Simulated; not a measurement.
# Optical response of MoS₂

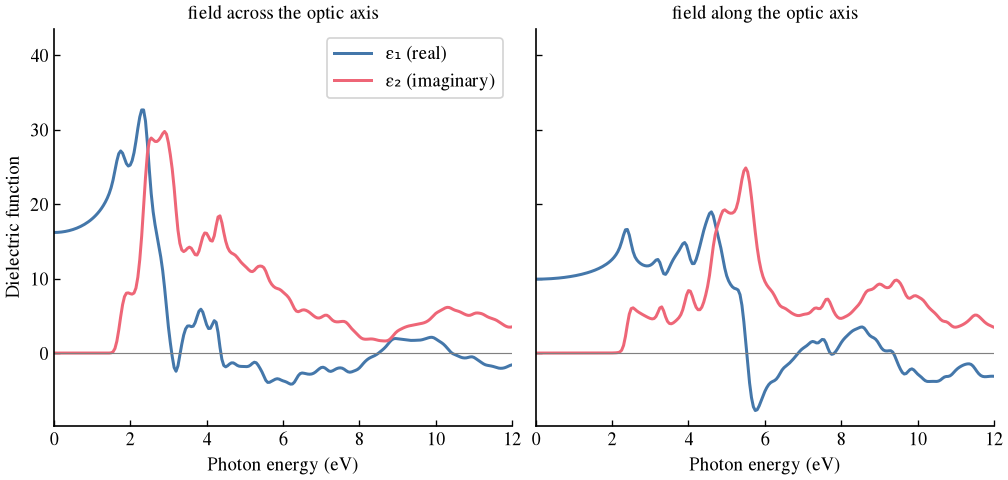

MoS₂ in the hexagonal space group P6₃/mmc; a = 3.169 Å and c = 12.324 Å. The response was computed with PBE, for independent particles, on a mesh of 9 × 9 × 2 k-points, with Gaussian lines of 0.17 eV full width.

With the ions held still, the dielectric constant at zero frequency is 16.18 with the field across the optic axis; its root, 4.02, is the refractive index between the lattice vibrations and the gap. ε₂ is largest at 2.9 eV, where it reaches 29.7, with further clear peaks at 4.3 and 10.3 eV. ε₁ first turns negative at 3.1 eV. With the field along the optic axis, ε₁ starts from 9.92 (an index of 3.15). ε₂ is largest at 5.5 eV, where it reaches 24.8, with further clear peaks at 4.0, 7.6 and 9.4 eV. ε₁ first turns negative at 5.5 eV. The smallest vertical gap on the mesh is 1.65 eV.

Weak waves in the curves can still stem from the k-mesh. Local fields are left out. The smallest gap of all, 0.96 eV on the mesh, is indirect; the weak absorption that sets in there needs phonons and is missing here. PBE as a rule gives too small gaps, so direct absorption probably starts at a higher energy in the real crystal.

Run time: 84 s on 4 threads of Intel Xeon at 2.50GHz (Skylake/Cascade Lake), shared host (SCF and optical response, PBE, MoS2, 6 atoms, k-mesh 9×9×2, cutoff 420 eV, dense mesh 9×9×2).
